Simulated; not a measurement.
# Ca on the Ge site in Ge₃N₄: how the atoms around it move

Ca on the Ge site in Ge₃N₄, a crystal with space group P6₃/m: charge state −2, in a supercell of 56 atoms. The atoms were relaxed with PBEsol.

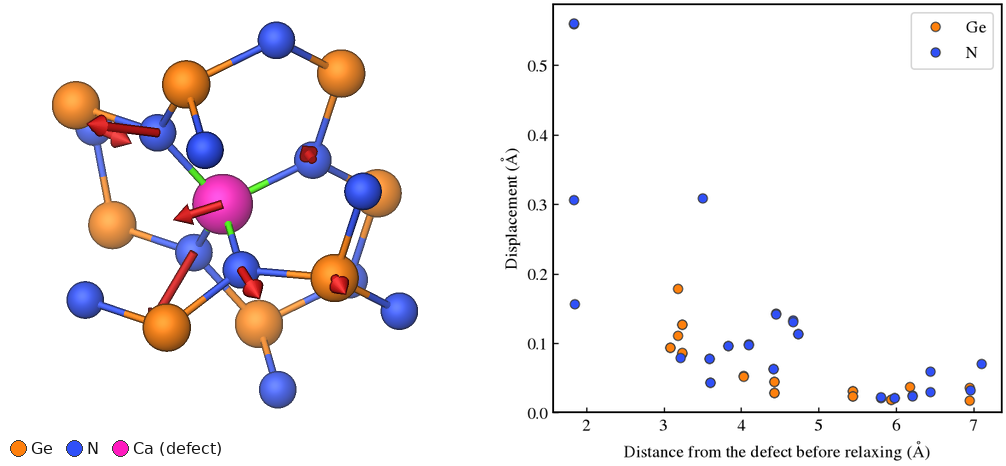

Left: the surroundings of the defect before relaxing, with arrows 3 times as long as the displacements. Right: how far each other atom moves.

The nearest neighbours of the Ca atom are four N. Their distance from it grows from 1.84 to 2.16 Å on average. Ca itself leaves the site's centre by 0.32 Å. The largest displacement of another atom is 0.56 Å; beyond 4.0 Å, half the shortest distance between a defect and its periodic image, no atom moves by more than 0.15 Å.

Cost of the run (relaxation of atoms, PBEsol, CaGe23N32, 56 atoms, charge -2, k-mesh 1×1×1, cutoff 420 eV): 90 s of wall time on 4 threads of Arm Neoverse V1, shared host.
